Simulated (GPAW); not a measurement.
**Optical response of SnTe**

Aim: the dielectric function of SnTe, and the optical constants that follow from it. The cell comes from an older database entry, whose edges can differ from later determinations, mostly by under a per cent.

Program: GPAW 26.7.0. Level of theory: DFT, PBE, plane-wave PAW (GPAW data sets), scalar-relativistic, RPA, optical limit. Results are calculated unless marked as measured.

The database entry behind the starting cell differs from later determinations by our own check (about 0.3 % short), so it need not match the best structure at ambient conditions.

## Step 1: The structure

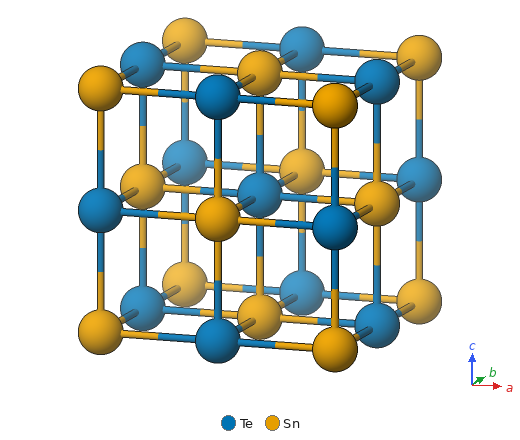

Start, viewed slightly off an axis; tellurium blue, tin orange. This picture shows the conventional cell, with its axes. Some periodic images of atoms are drawn too.

Structure file:

```
Te Sn
1.0
     0.00000    3.15085    3.15085
     3.15085    0.00000    3.15085
     3.15085    3.15085    0.00000
Te Sn
1 1
Direct
  0.50000 0.50000 0.50000
  0.00000 0.00000 0.00000
```

## Step 2: Ground state

First the ground state: is it a metal or has it a gap?

This step: DFT, PBE, plane-wave PAW (GPAW data sets), scalar-relativistic, ground state (GPAW 26.7.0).

Contents of gs.py:

```python
from ase import Atoms
from ase.dft.bandgap import bandgap
from gpaw import GPAW, PW, FermiDirac

atoms = Atoms(['Te', 'Sn'],
              cell=[[0.000000000000, 3.150850000000, 3.150850000000],
                    [3.150850000000, 0.000000000000, 3.150850000000],
                    [3.150850000000, 3.150850000000, 0.000000000000]],
              scaled_positions=[[0.500000000000, 0.500000000000, 0.500000000000],
                                [0.000000000000, 0.000000000000, 0.000000000000]],
              pbc=[True, True, True])
atoms.calc = GPAW(mode=PW(500), xc='PBE', kpts={'size': (6, 6, 6), 'gamma': True},
                  occupations=FermiDirac(0.05), maxiter=150, txt='gs.txt')
print('energy (eV)', atoms.get_potential_energy())
print('Fermi level (eV)', atoms.calc.get_fermi_level())
print('valence electrons', atoms.calc.get_number_of_electrons())
print('gap (eV)', bandgap(atoms.calc, output=None)[0])
print('direct gap (eV)', bandgap(atoms.calc, direct=True, output=None)[0])
atoms.calc.write('gs.gpw')
```

Launch:

```sh
$ OMP_NUM_THREADS=1 python gs.py
```

Numbers of over 12 decimals in the logs are rounded to 6 here.

What it wrote:

```text
__  _  _
 | _ |_)|_||  |
 |__||  | ||/\| - 26.7.0

Versions:
  Python: 3.12.14
  ASE:    3.29.0
  Numpy:  2.5.5
  Scipy:  1.18.1
  Libxc:  7.0.0

Input parameters:
  mode=PW(ecut=500.0),
  kpts=MonkhorstPack(size=(6, 6, 6), gamma=True),
  maxiter=150,
  occupations=Occupations(name='fermi-dirac', width=0.05, fixmagmom=False),
  xc=XC(name='PBE')

Diagonalizing LCAO Hamiltonian
Converting LCAO to pw mode

                 Te

       Sn

Atoms  # Å, Bohr magnetons
|   | symbol |        x |        y |        z |    initial magnetic moments |
| 0 |     Te | 3.150850 | 3.150850 | 3.150850 | ( 0.0000,  0.0000,  0.0000) |
| 1 |     Sn | 0.000000 | 0.000000 | 0.000000 | ( 0.0000,  0.0000,  0.0000) |

Unit cell  # Å
| periodic |        x |        y |        z |  lengths |    angles |
|      yes | 0.000000 | 3.150850 | 3.150850 | 4.455975 | 60.000000 |
|      yes | 3.150850 | 0.000000 | 3.150850 | 4.455975 | 60.000000 |
|      yes | 3.150850 | 3.150850 | 0.000000 | 4.455975 | 60.000000 |

Number of symmetries: 48
Symmetry operations  # r_c * U_cc + t_c -> r_c
|    | kind |            matrix            |
|  0 |  σ   |  1, 0, 0,  1, 0,-1,  1,-1, 0 |
|  1 |  C2  |  1, 0, 0,  1,-1, 0,  1, 0,-1 |
|  2 |  E   |  1, 0, 0,  0, 1, 0,  0, 0, 1 |
|  3 |  σ   |  1, 0, 0,  0, 0, 1,  0, 1, 0 |
|  4 |  C4  |  1, 0,-1,  1, 0, 0,  1,-1, 0 |
|  5 |  S6  |  1, 0,-1,  1,-1, 0,  1, 0, 0 |
|  6 |  σ   |  1, 0,-1,  0, 1,-1,  0, 0,-1 |
|  7 |  C3  |  1, 0,-1,  0, 0,-1,  0, 1,-1 |
|  8 |  S6  |  1,-1, 0,  1, 0, 0,  1, 0,-1 |
|  9 |  C4  |  1,-1, 0,  1, 0,-1,  1, 0, 0 |
| 10 |  C3  |  1,-1, 0,  0,-1, 1,  0,-1, 0 |
| 11 |  σ   |  1,-1, 0,  0,-1, 0,  0,-1, 1 |
| 12 |  σ   |  0, 1, 0,  1, 0, 0,  0, 0, 1 |
| 13 |  C4  |  0, 1, 0,  0, 1,-1, -1, 1, 0 |
| 14 |  C3  |  0, 1, 0,  0, 0, 1,  1, 0, 0 |
| 15 |  S6  |  0, 1, 0, -1, 1, 0,  0, 1,-1 |
| 16 |  C2  |  0, 1,-1,  1, 0,-1,  0, 0,-1 |
| 17 |  σ   |  0, 1,-1,  0, 1, 0, -1, 1, 0 |
| 18 |  S4  |  0, 1,-1,  0, 0,-1,  1, 0,-1 |
| 19 |  C4  |  0, 1,-1, -1, 1, 0,  0, 1, 0 |
| 20 |  C3  |  0, 0, 1,  1, 0, 0,  0, 1, 0 |
| 21 |  σ   |  0, 0, 1,  0, 1, 0,  1, 0, 0 |
| 22 |  S6  |  0, 0, 1,  0,-1, 1, -1, 0, 1 |
| 23 |  C4  |  0, 0, 1, -1, 0, 1,  0,-1, 1 |
| 24 |  S4  |  0, 0,-1,  1, 0,-1,  0, 1,-1 |
| 25 |  C3  |  0, 0,-1,  0, 1,-1,  1, 0,-1 |
| 26 |  C2  |  0, 0,-1,  0,-1, 0, -1, 0, 0 |
| 27 |  S6  |  0, 0,-1, -1, 0, 0,  0,-1, 0 |
| 28 |  S4  |  0,-1, 1,  1,-1, 0,  0,-1, 0 |
| 29 |  C4  |  0,-1, 1,  0, 0, 1, -1, 0, 1 |
| 30 |  C2  |  0,-1, 1,  0,-1, 0,  1,-1, 0 |
| 31 |  σ   |  0,-1, 1, -1, 0, 1,  0, 0, 1 |
| 32 |  C3  |  0,-1, 0,  1,-1, 0,  0,-1, 1 |
| 33 |  S6  |  0,-1, 0,  0, 0,-1, -1, 0, 0 |
| 34 |  S4  |  0,-1, 0,  0,-1, 1,  1,-1, 0 |
| 35 |  C2  |  0,-1, 0, -1, 0, 0,  0, 0,-1 |
| 36 |  C2  | -1, 1, 0,  0, 1, 0,  0, 1,-1 |
| 37 |  S6  | -1, 1, 0,  0, 1,-1,  0, 1, 0 |
| 38 |  S4  | -1, 1, 0, -1, 0, 1, -1, 0, 0 |
| 39 |  C3  | -1, 1, 0, -1, 0, 0, -1, 0, 1 |
| 40 |  S6  | -1, 0, 1,  0, 0, 1,  0,-1, 1 |
| 41 |  C2  | -1, 0, 1,  0,-1, 1,  0, 0, 1 |
| 42 |  C3  | -1, 0, 1, -1, 1, 0, -1, 0, 0 |
| 43 |  S4  | -1, 0, 1, -1, 0, 0, -1, 1, 0 |
| 44 |  C2  | -1, 0, 0,  0, 0,-1,  0,-1, 0 |
| 45 |  i   | -1, 0, 0,  0,-1, 0,  0, 0,-1 |
| 46 |  σ   | -1, 0, 0, -1, 1, 0, -1, 0, 1 |
| 47 |  C2  | -1, 0, 0, -1, 0, 1, -1, 1, 0 |

BZ-sampling:
  Number of BZ points: 216
  Number of IBZ points: 16

  Monkhorst-Pack size: [6, 6, 6]
  Monkhorst-Pack shift: [0.083333, 0.083333, 0.083333]

K-points  # in reciprocal-cell coordinates
|     |                                coordinates |     weight |
|   0 | (  0.00000000,   0.00000000,   0.00000000) | 0.00462963 |
|   1 | (  0.16666667,   0.16666667,   0.00000000) | 0.02777778 |
|   2 | (  0.16666667,   0.16666667,   0.16666667) | 0.03703704 |
|   3 | (  0.33333333,   0.16666667,   0.16666667) | 0.05555556 |
|   4 | (  0.33333333,   0.33333333,  -0.33333333) | 0.05555556 |
|   5 | (  0.33333333,   0.33333333,   0.00000000) | 0.02777778 |
|   6 | (  0.33333333,   0.33333333,   0.16666667) | 0.11111111 |
|   7 | (  0.33333333,   0.33333333,   0.33333333) | 0.03703704 |
|   8 | (  0.50000000,   0.33333333,  -0.33333333) | 0.11111111 |
|   9 | (  0.50000000,   0.33333333,  -0.16666667) | 0.05555556 |
| ... |                                            |            |
|  15 | (  0.50000000,   0.50000000,   0.50000000) | 0.01851852 |

Plane wave coefficients: 1639
Cutoff: 500.0 eV

Spin-components: 1 (collinear spins)
Bands:           13
Projectors:      11
Spin-degeneracy: 2
Datatype:        complex128

Parallelization:
  kpt:    1
  domain: 1
  band:   1

Density:
  Valence electrons: 20.0
  Components: 1
  Grid points: [24 24 24]
  Charge: 0.0  # |e|

Potential:
  Grid points: [24 24 24]

species:
  Te:
    name:    Tellurium
    id:
    Z:       52.0
    valence: 6
    core:    46
    charge:  0.0  # [|e|]
    compensation charges:
      type: gauss
      rc: 0.36  # [Å]
      lmax: 2
    cutoffs:
      filter: 2.09  # [Å]
      core: 3.17  # [Å]
    projectors
    | kind |    occ | energy [eV] | rcut [Å] |
    |   5s |  2.000 |     -15.089 |    1.180 |
    |   5p |  4.000 |      -5.955 |    1.196 |
    |    s |        |      12.123 |    1.180 |
    |    p |        |      21.256 |    1.196 |
    |    d |        |       0.000 |    1.238 |

    Using partial waves for Te as LCAO basis

  Sn:
    name:    Tin
    id:
    Z:       50.0
    valence: 14
    core:    36
    charge:  0.0  # [|e|]
    compensation charges:
      type: gauss
      rc: 0.38  # [Å]
      lmax: 2
    cutoffs:
      filter: 2.23  # [Å]
      core: 2.35  # [Å]
    projectors
    | kind |    occ | energy [eV] | rcut [Å] |
    |   5s |  2.000 |     -10.538 |    1.201 |
    |   5p |  2.000 |      -3.696 |    1.270 |
    |   4d | 10.000 |     -25.845 |    1.185 |
    |    s |        |      16.674 |    1.201 |
    |    p |        |      23.515 |    1.270 |
    |    d |        |       1.367 |    1.185 |

    Using partial waves for Sn as LCAO basis

Reference energy: -352801.376741  # eV

eigensolver:
  PPCG
  Converge bands: occupied
  niter=2

density mixing:
  MSR1-Mixer
  Pratt-step length: 0.05
  Maximum mixing coefficient: 0.75
  Old densities: 10
  SVD Regularization: 0.005
  Good broyden scale: 1.0
  Trust region scale: 1.0
  Backstep threshold: 4.0
  History deletion threshold: 6.0
  Fourier metric: weight=20.0, sigma=0.015

occupation numbers:
  Fermi-Dirac:
    width: 0.0500  # eV

poisson solver:
  ecut: 4000.0  # eV

xc functional:
  name: PBE with 2 nearest neighbor stencil

convergence criteria:
- Maximum [total energy] change in last 3 cyles: 0.0005 eV / valence electron
- Maximum integral of absolute [dens]ity change: 0.0001 electrons / valence electron
- Maximum integral of absolute [eigenst]ate change: 4e-08 eV^2 / valence electron
maximum number of iterations: 150

SCF iterations
|iter     |      energy | eigst |  dens |
|iter:   1||   -7.834249 | -0.03 |       |
|iter:   2||   -7.829847 | -2.11 | -1.48 |
|iter:   3||   -7.799428 | -2.46 | -1.52 |
|iter:   4||   -7.800948 | -3.85 | -2.05 |
|iter:   5||   -7.801243c| -4.53 | -2.53 |
|iter:   6||   -7.801257c| -5.86 | -3.22 |
|iter:   7||   -7.801258c| -7.06 | -4.03c|
|iter:   8||   -7.801258c| -7.74c| -4.64c|

Converged in 8 steps
SCF loop duration: 4.577 s (0.572 s/step)
Energy contributions relative to reference atoms: (reference = -352801.376741)

Energy contributions:
  Kinetic:          14.877807
  Coulomb:         -14.944621
  Zero:              0.161271
  External:          0.000000
  Xc:               -7.894623
  Entropy:          -0.002185
  Spinorbit:         0.000000
  ----------------------------
  Free energy:      -7.802350
  Extrapolated:     -7.801258

dipole moment: (-21.373445, -21.373445, -21.373445)  # |e|*Ang

Fermi level: 6.521
Eigenvalues  # (at kpt = [0.000, 0.000, 0.000])
| band index |      eig [eV] | occ [0-2] |
|          0 |       -15.439 |     2.000 |
|        ... |               |           |
|          2 |       -15.431 |     2.000 |
|          3 |       -15.431 |     2.000 |
|          4 |       -15.431 |     2.000 |
|          5 |        -6.329 |     2.000 |
|          6 |         1.800 |     2.000 |
|          7 |         4.306 |     2.000 |
|          8 |         4.306 |     2.000 |
|          9 |         4.306 |     2.000 |
|         10 |         9.802 |     0.000 |
|         11 |         9.802 |     0.000 |
|         12 |         9.802 |     0.000 |

Gap: 0.107 eV
Transition (v -> c):
  (s=0, k=15, n=9, [0.50, 0.50, 0.50]) -> (s=0, k=15, n=10, [0.50, 0.50, 0.50])
No difference between direct/indirect transitions

--- standard output ---
energy (eV) -7.801258
Fermi level (eV) 6.520670
valence electrons 20.0
gap (eV) 0.106524
direct gap (eV) 0.106524
```

Wall time 6 s (1 thread of Arm Neoverse V2, shared host); peak memory 0.14 GiB.

Read-outs, printed or worked out from the files:

```
energy       : -7.801 eV
Fermi energy : 6.521 eV
electrons    : 20
```

The gap, 0.11 eV, is so small that the occupations stay smeared, and the carriers that the smearing makes get a Drude term.

## Step 3: Bands for the response

At the fixed density, many empty bands are solved on the mesh of the response, since the spectrum sums over them.

This step: DFT, PBE, plane-wave PAW (GPAW data sets), scalar-relativistic, bands at fixed density (GPAW 26.7.0).

Contents of nscf.py:

```python
from ase.dft.bandgap import bandgap
from gpaw import GPAW, FermiDirac

calc = GPAW('gs.gpw').fixed_density(kpts={'size': (10, 10, 10), 'gamma': True}, nbands=47, convergence={'bands': 41},
                                    occupations=FermiDirac(0.05), txt='nscf.txt')
print('gap (eV)', bandgap(calc, output=None)[0])
print('direct gap (eV)', bandgap(calc, direct=True, output=None)[0])
print('top band over the Fermi level (eV)', min(calc.get_eigenvalues(kpt=k)[40] for k in range(len(calc.get_ibz_k_points()))) - calc.get_fermi_level())
calc.write('full.gpw', mode='all')
```

Launch:

```sh
$ OMP_NUM_THREADS=1 python nscf.py
```

What it wrote:

```text
Diagonalizing LCAO Hamiltonian
Converting LCAO to pw mode
convergence criteria:
- Maximum integral of absolute [eigenst]ate change: 4e-08 eV^2 / valence electron
maximum number of iterations: 150

SCF iterations
|iter     |      energy | eigst |  dens |
|iter:   1||             | +3.70 |       |
|iter:   2||             | +2.30 |       |
|iter:   3||             | +1.41 |       |
|iter:   4||             | +0.40 |       |
|iter:   5||             | -0.42 |       |
|iter:   6||             | -1.21 |       |
|iter:   7||             | -1.99 |       |
|iter:   8||             | -2.79 |       |
|iter:   9||             | -3.56 |       |
|iter:  10||             | -4.36 |       |
|iter:  11||             | -5.12 |       |
|iter:  12||             | -5.92 |       |
|iter:  13||             | -6.65 |       |
|iter:  14||             | -7.26 |       |
|iter:  15||             | -7.76c|       |
SCF steps: 15
  __  _  _
 | _ |_)|_||  |
 |__||  | ||/\| - 26.7.0

Versions:
  Python: 3.12.14
  ASE:    3.29.0
  Numpy:  2.5.5
  Scipy:  1.18.1
  Libxc:  7.0.0

Input parameters:
  mode=PW(ecut=500.0),
  convergence={'bands': 41},
  gpts=array([24, 24, 24]),
  kpts=MonkhorstPack(size=(10, 10, 10), gamma=True),
  maxiter=150,
  nbands=47,
  occupations=Occupations(name='fermi-dirac', width=0.05, fixmagmom=False),
  parallel={},
  xc=XC(name='PBE')

--- standard output ---
gap (eV) 0.106524
direct gap (eV) 0.106524
top band over the Fermi level (eV) 27.641712
```

Elapsed: 80 s, on 1 thread; peak memory 0.22 GiB.

## Step 4: Dielectric function, RPA

Transitions between filled and empty bands, summed over the zone, give the optical response, so mesh, band count and broadening shape it.

The induced potential is part of this response.

This step: DFT, PBE, plane-wave PAW (GPAW data sets), scalar-relativistic, RPA, optical limit (GPAW 26.7.0).

Contents of df.py:

```python
from gpaw.response.df import DielectricFunction

df = DielectricFunction('full.gpw', frequencies={'type': 'nonlinear', 'domega0': 0.03, 'omega2': 8},
                        ecut=60,
                        eta=0.1,
                        nbands=41,
                        rate=0.1,
                        txt='df.txt')
for direction in ['x']:
    df.get_dielectric_function(xc='RPA', direction=direction, filename=f'df_{direction}.csv')
```

Launch:

```sh
$ OMP_NUM_THREADS=1 python df.py
```

What it wrote:

```text
Using integrator: PointIntegrator
NonLinearFrequencyDescriptor(from 0.000 to 53.065 eV, 473 points)
Nonperiodic BCs:  [False False False]
Using integrator: PointIntegrator
NonLinearFrequencyDescriptor(from 0.000 to 53.065 eV, 473 points)
Nonperiodic BCs:  [False False False]
Using integrator: PointIntegrator

Calculating chi0 body with:
    Ground state adapter containing:
    Number of spins: 1
    Number of kpoints: 1000
    Number of irreducible kpoints: 47
    Number of completely occupied states: 9
    Number of partially occupied states: 13

    Linear response parametrization:
    q_c: [0.0, 0.0, 0.0]
    Number of frequency points: 473
    Planewave cutoff: 60.0
    Number of bands: 41
    Number of planewaves: 59
    Broadening (eta): 0.1

Integrating chi0 body.

Symmetries of q_c:
    Direct symmetries (Uq -> q): 48
    Indirect symmetries (TUq -> q): 0
In total 48 allowed symmetries.

47 groups of equivalent kpoints. 95.3% reduction.

Integral kind: spectral function

Calculating chi0 optical extensions with:
    Ground state adapter containing:
    Number of spins: 1
    Number of kpoints: 1000
    Number of irreducible kpoints: 47
    Number of completely occupied states: 9
    Number of partially occupied states: 13

    Linear response parametrization:
    Number of frequency points: 473
    Planewave cutoff: 60.0
    Number of bands: 41
    Number of planewaves: 59
    Broadening (eta): 0.1
Integrating chi0 head and wings.

Symmetries of q_c:
    Direct symmetries (Uq -> q): 48
    Indirect symmetries (TUq -> q): 0
In total 48 allowed symmetries.

47 groups of equivalent kpoints. 95.3% reduction.

Integral kind: spectral function wings

Calculating drude chi0 with:
    Number of frequency points:473
    Plasma frequency decay rate: 0.1 eV

    Ground state adapter containing:
    Number of spins: 1
    Number of kpoints: 1000
    Number of irreducible kpoints: 47
    Number of completely occupied states: 9
    Number of partially occupied states: 13

Symmetries of q_c:
    Direct symmetries (Uq -> q): 48
    Indirect symmetries (TUq -> q): 0
In total 48 allowed symmetries.

47 groups of equivalent kpoints. 95.3% reduction.

Integral kind: intraband
Plasma frequency:
[[0.13-0.j 0.  +0.j 0.  +0.j]
 [0.  +0.j 0.13-0.j 0.  +0.j]
 [0.  +0.j 0.  +0.j 0.13-0.j]]
```

It took 14 s on 1 thread; peak memory 0.3 GiB.

Numbers from this step:

* centre of weight of the strongest loss peak in the window: 14.76 eV

The Im ε, E ∥ x has structure finer than the step of the table below, so its rows give means over 1 eV, whole bins alone (the curve runs from 0.305 to 21.9 eV). Peaks (eV: height): 0.9: 80.5, 1.7: 93.9.

Sum at mesh points, not converged in k. The Im ε, E ∥ x by photon energy; means over each step:

| photon energy (eV) | Im ε, E ∥ x |
| --- | --- |
| 1 | 49.3 |
| 2 | 46.6 |
| 3 | 11.8 |
| 4 | 3.50 |
| 5 | 2.64 |
| 6 | 3.92 |
| 7 | 3.62 |
| 8 | 2.02 |
| 9 | 1.47 |
| 10 | 1.04 |
| 11 | 0.785 |
| 12 | 0.587 |
| 13 | 0.502 |
| 14 | 0.333 |
| 15 | 0.284 |
| 16 | 0.279 |
| 17 | 0.324 |
| 18 | 0.240 |
| 19 | 0.207 |
| 20 | 0.184 |
| 21 | 0.167 |

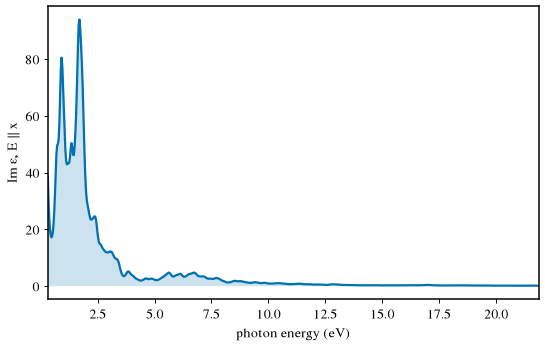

Im ε, E ∥ x against photon energy.

(Continued in part 2 of 2.)

[Machine, clock and banner lines and Python warnings are left out of the logs.]

[Logs are printed without paths, hosts, clocks, repeated set-up lines and the standing remarks that a program may print on its own settings, such as how far it seeks lower states.]

[Hosts, paths, dates, database ids (printed as entryN), source tags and the programs' standing remarks are cut or masked in the printed files.]
